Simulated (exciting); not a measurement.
**CdTe: density, localisation and related maps**

```
CELL_PARAMETERS angstrom
6.41000 0.00000 0.00000
0.00000 0.00000 -6.41000
0.00000 6.41000 0.00000
ATOMIC_POSITIONS crystal
Te 0.75000 0.75000 0.25000
Te 0.25000 0.75000 0.75000
Te 0.25000 0.25000 0.25000
Te 0.75000 0.25000 0.75000
Cd 0.50000 0.50000 0.00000
Cd 0.00000 0.50000 0.50000
Cd 0.00000 0.00000 0.00000
Cd 0.50000 0.00000 0.50000
```

Space group F-43m.

These are results of Kohn-Sham DFT of a periodic cell, PBE, all-electron LAPW+lo, shipped species files (exciting sodium), not measurements.

The calculation treats all electrons.

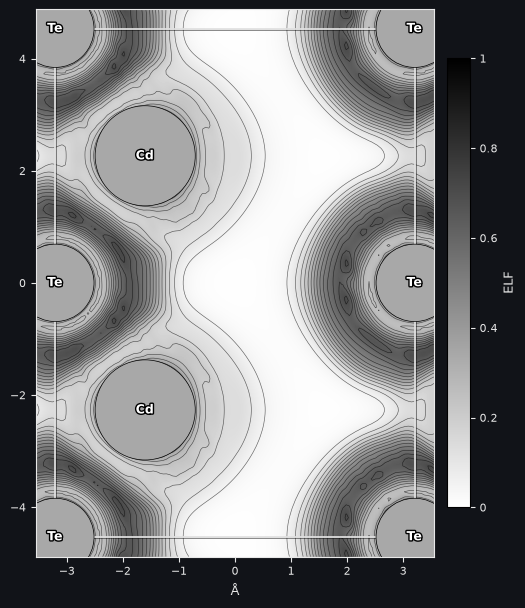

Figure 1. ELF on the (011) plane of the conventional cell. Grey discs cover the atomic cores.

Describe what can be read from this map.

Answer.
- The plane passes through Te and Cd nuclei.
- Cd–Te (2.78 Å): the ELF peaks at about 0.65 in the valence shell of Te, 1.2 Å from its nucleus, and drops to about 0.20 between the two atoms.

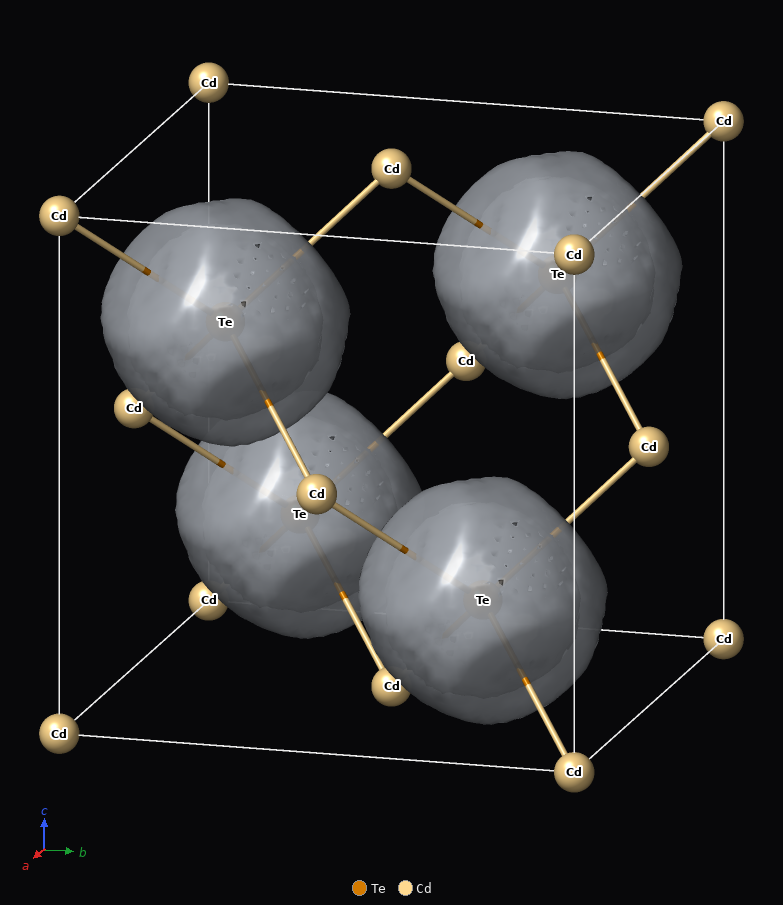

Figure 2. Isosurface of the ELF at 0.6 (grey), seen slightly off an axis. Only the valence region is drawn (cores and ρ < 0.01 e/Å³ removed). Sticks mark near contacts.

Where are the electrons localised?

Answer. The ELF exceeds this value in four regions wrapped around Te (the valence shell of each), counted in one cell of 8 atoms. Regions shared between cells count once.

Metal or insulator at this level of theory?

Answer. It is gapped, with a Kohn–Sham gap of 0.86 eV on the k-point mesh, an upper bound to the gap of this method.

Run time: the PBE single point behind this (2 atoms in its input) took 37 s on one thread of Intel Xeon 6975P-C (Granite Rapids). Command: `OMP_NUM_THREADS=1 exciting_smp`. The host was shared with other jobs, which can slow a run.
